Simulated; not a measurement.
# Relaxation around Co on the Al site in AlN

Co on the Al site in AlN, a crystal with space group P6₃mc: charge state −1, in a supercell of 72 atoms whose total spin moment was set to 1 μB. The atoms were relaxed with r²SCAN.

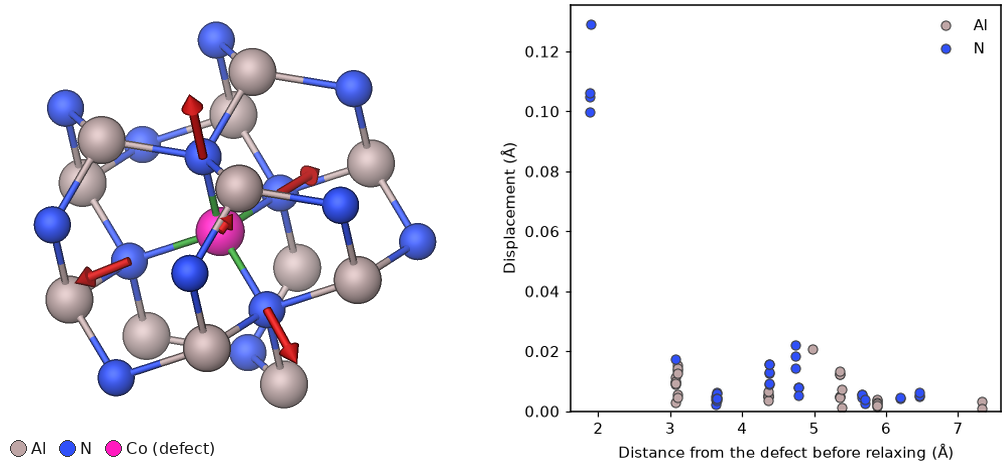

Left: the surroundings of the defect before relaxing, with arrows 12 times as long as the displacements. Right: how far each other atom moves.

The nearest neighbours of the Co atom are four N. Their distance from it grows from 1.89 to 2.00 Å on average. The largest displacement of another atom is 0.13 Å; beyond 4.7 Å, half the shortest distance between a defect and its periodic image, no atom moves by more than 0.03 Å.

Measured cost: 3.4 min on 4 threads of Arm Neoverse V2, shared host (relaxation of atoms, r2SCAN, spin-polarised, Al35CoN36, 72 atoms, charge -1, k-mesh 1×1×1, cutoff 500 eV).
